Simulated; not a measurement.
# V_C-Ga_C (+1) in a 128-atom cell of C (Fd-3m), part 2 of 2

How does the lattice of C (Fd-3m) respond to V_C-Ga_C at charge +1, and which states lie at the filling edge? The model is a cell of 128 host atoms with 1 site emptied and Ga put on another atom's site.

Plane-wave PAW DFT, PBEsol; relaxation and single points of a defect supercell at fixed charge in a uniform background.

So far: The structure; Relaxing the atoms, PBEsol.

## Step 3: Single point on the relaxed structure

Level of this step: plane-wave PAW DFT, PBEsol; single point of a charged defect supercell on the structure relaxed with PBEsol; PAW set soft_1.

Defect states can disperse in a cell of this size, so the energy is taken again at a 2×2×2 shifted mesh, on the relaxed structure. This run also reports how far each state near the gap is spread.

The sampling is now a 2×2×2 shifted mesh.

The input, qp1.point/input.yaml:

```yaml
crystal:
  checkpoint: "../qp1.relax.run"
  host: checkpoint
total_charge: 1
basis:
  ecutwfc: 420
  xc_grid: 2
hamiltonian:
  xc: pbesol
  pseudopotentials: { kind: paw, paw: { folder: soft_1 }, xc_functional: pbe }
kpoints:
  mp_grid: { grid: [2, 2, 2], shift: [0.5, 0.5, 0.5] }
scf:
  occupations: { method: fermi_dirac, width: 0.01 }
  max_iter: 80
output:
  forces: true
  eigenvalues: true
  charged_corrections:
    epsilon: 5.87
    static_epsilon: 5.87
    defect_position: [0.40625, 0.53125, 0.53125]
  eigenstates: { localisation: true }
  populations: true
checkpoint:
  read: "../qp1.relax.run"
  write: "../qp1.point.run"
  compress: false
  write_wavefunctions: false
  write_every: 100000
```

Command:

```bash
$ dft run input.yaml --threads 4 --pin off --max-ram 15073MiB --backend cpu --events-out ev --progress --plain --runs-dir out
```

Numbers of over 12 decimals in the logs are rounded to 6 here.

The log of the run:

```text
[...]
Warning: the atoms were moved onto the symmetric positions of the space group found under crystal.symmetry.tolerance 1.0e-5 (fractional; [...]
Warning: checkpoint.read: the run can stay near the saved state's solution: 102 site(s) moved relative to the saved geometry (max |Δs| = 5.880e-6 fractional); [...]
crystal.checkpoint: the structure is that of <dir>, a `relax` run, at its step 10: its result, under pbesol at a charge of 1 e; 127 atoms read, 0 with a starting moment; crystal.structure_sha256 for this input is
[...]
Crystal: 127 atoms, lattice volume = 718.100 Å³
Basis set: ecut = 420 eV, 14163 PW (Γ), exchange–correlation on 144×144×144 points (8 copies of the dense FFT grid, shifted against one another)
Bands: 385, of which v1, the nominal top of the filled ones, is band 258 counted from 1 (257 counted from 0)
Symmetry: 2 space group operations
[...]
k-points: 3 of 8 (time reversal used)
[...]
iter 1 solved again at ethr=7.52e-6 eV; its pass at ethr=3.10e-3 eV (dr2=3.88e-2 eV) is discarded
[...]
SCF iter   7: F=-34830.386155 eV  HF=-34830.386155 eV  |F-HF|=1.93e-9  |Δ(HF+E_count)|=   6.74e-9  Δρ=6.49e-7  dr2=3.45e-9  ethr=1.94e-11  ⟨swp⟩=11.0  Hψ=5543  notcnv=0
SCF 1 converged in 7 iterations: F = -34830.386155 eV  dr2 = 3.45e-9
[...]
SCF converged after 7 iterations
Free energy (F): -34830.386155 eV
[...]
Internal energy: -34830.386155 eV  (E = F + TS)
E sigma→0 (E₀):  -34830.386155 eV
Fermi energy:    13.835901 eV
[...]
--- Forces (eV/Å), atoms counted from 1 ---
  atom   1  C      0.01186823     0.03312034     0.03312034
  atom   2  C     -0.00427697    -0.02588851    -0.02588851
  [... 50 atoms left out ...]
  atom  53  C      0.00493650     0.06357397     0.06357397
  atom  54  Ga     0.00388574     0.00156676     0.00156676
  atom  55  C     -0.26523683     0.07498792     0.29796519
  [... 5 atoms left out ...]
  atom  61  C     -0.26523683     0.29796519     0.07498792
  [... 16 atoms left out ...]
  atom  78  C      0.26767536    -0.29788301    -0.07455075
  [... 5 atoms left out ...]
  atom  84  C      0.26767536    -0.07455075    -0.29788301
  atom  85  C     -0.00624189    -0.06299739    -0.06299739
  atom  86  C     -0.03336803     0.00305703     0.01087897
  [... 3 atoms left out ...]
  atom  90  C     -0.02694729     0.05578503    -0.04591149
  [... 1 atom left out ...]
  atom  92  C     -0.03336803     0.01087897     0.00305703
  [... 35 atoms left out ...]
  max |Σ_I F_I| component: 1.18e-6 eV/Å
--- Charged-cell corrections in eV (Makov–Payne, q = +1.000 e, ε = 5.870) ---
[...]
E_corr1          = +0.395605  (monopole, q²α_M/2εL)
[...]
--- Band table (eV) ---
[...]
[... further k-points left out ...]
--- Löwdin populations: 127 sites ---
  site symbol       q [e]
     0      C      3.9813
     1      C      3.9815
  [... 50 atoms left out ...]
    52      C      4.0753
    53     Ga     12.5174
    54      C      4.0744
  [... 5 atoms left out ...]
    60      C      4.0744
  [... 16 atoms left out ...]
    77      C      4.0744
  [... 5 atoms left out ...]
    83      C      4.0744
    84      C      4.0753
    85      C      3.9733
  [... 3 atoms left out ...]
    89      C      3.9738
  [... 1 atom left out ...]
    91      C      3.9733
  [... 35 atoms left out ...]
  spilling = 0.003213 (of n_electrons = 516.000000)
```

It took 78 s on 4 threads of Arm Neoverse V2, shared host; peak memory 4 GiB.

The column dr2 measures how far the density is from self-consistency, as an energy; F and HF (Harris–Foulkes) agree once it is small.

Under PBEsol at a 2×2×2 shifted mesh the largest force component on this structure is 0.30 eV/Å, so it isn't at rest in these settings.

States next to the filling edge at the first k-point, on the run's own zero (eigenstates.tsv). The participation number counts the atoms that a state is spread over, of 127; bands count from 0.

```csv
spin,band,energy (eV),occupation,participation,largest share on,share
both,252,12.184,2.00,106.7,C2,0.02
both,253,12.472,2.00,92.2,C53,0.03
both,254,12.852,2.00,44.8,C55,0.06
both,255,12.966,2.00,42.0,C53,0.08
both,256,13.142,2.00,67.1,C55,0.04
both,257,13.185,2.00,118.5,C1,0.01
both,258,14.479,0.00,13.1,C53,0.18
both,259,14.832,0.00,14.3,C55,0.13
both,260,18.116,0.00,113.8,C56,0.01
both,261,18.163,0.00,121.6,C35,0.01
both,262,18.163,0.00,120.0,C43,0.01
```

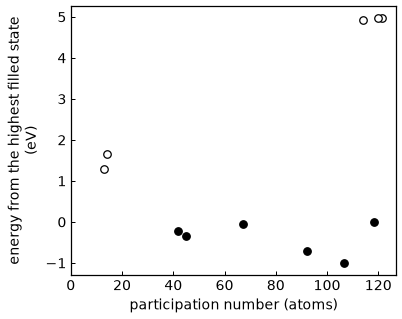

States next to the filling edge at the first k-point: energy against spread. Filled marks are occupied, open marks empty.

Under PBEsol at the first k-point of a 2×2×2 shifted mesh, the highest filled state is spread over 118 of 127 atoms, and the lowest empty one, 1.29 eV above it, is spread over 13 of 127 atoms.

Valence electrons by atom (Löwdin), nearest atoms first, with the excess over far atoms of the same element, which can also hold differences between inequivalent host sites (the log counts sites from 0):

```csv
atom,distance from the centre (Å),electrons,excess
Ga54,0.01,12.517,-
C85,2.03,4.075,0.095
C84,2.04,4.074,0.094
C61,2.04,4.074,0.094
C53,2.04,4.075,0.095
C78,2.04,4.074,0.094
C55,2.04,4.074,0.094
C92,2.65,3.973,-0.007
```

From the caveats of place-levels on the PBEsol run of this state at a 2×2×2 shifted mesh, each cut to its opening words:

- charge +1: it parts from the run at its places by a charge that spreads by about 1.6 Å along one vector (1.4 Å or more is wide), by its potential at epsilon 5.87, taken [...]

## Step 4: Summary of results

| Quantity | Value |
| --- | --- |
| charge | +1 |
| total moment | none, the run has no spin polarisation |
| energy gained in the first finished relaxation of this state as set up | 16.28 eV, from the randomly displaced start |
| largest displacement from the ideal sites | 0.76 Å |
| atoms nearest to the centre | Ga 0.01, C 2.03, C 2.04, C 2.04, C 2.04, C 2.04, C 2.04 Å |
| highest filled state at the first k-point | spread over 118 of 127 atoms |
| lowest empty state at the first k-point | 1.29 eV above it, spread over 13 of 127 atoms |

**Reading.** At charge +1 the cell relaxes by 16.28 eV from its start (a figure that depends in part on that start) in its first finished relaxation; after the last one (PBEsol) atoms stand up to 0.76 Å from the ideal sites; at the first k-point the highest filled state is spread over 118 of 127 atoms and the lowest empty one lies 1.29 eV above it. place-levels (PBEsol) holds charge +1 at 0 μB (lowest) and 2 μB (1.11 eV over the lowest), and puts (+1/0) at 0.56 eV above the valence top, with a gap of 4.02 eV. The energy fell by 16.277 eV from the randomly displaced start; against the sites as typed, Ga54 ends farthest off, by 0.76 Å, once the mean shift is taken out. Against a neutral run at the same places, place-levels reads the difference in charge as wide (1.63 Å where it is widest against the cell, wide from 1.42 Å); the carrier so read can be that of either run. Keep in mind: PBEsol makes the gap too small and tends to spread out bound carriers; force components of up to 0.30 eV/Å remain in a run at the final settings.

[Logs are printed without paths, hosts, clocks, repeated set-up lines and the standing remarks that a program may print on its own settings, such as how far it seeks lower states.]

[Hosts, paths, dates, database ids (printed as entryN), source tags and the programs' standing remarks are cut or masked in the printed files.]

[A defect's name tells the site on which it was built; relaxed atoms can leave that site.]

[For some hosts the program warned that the k-mesh of the response run may be too coarse for force constants and the static dielectric constant; such warnings are not shown here.]
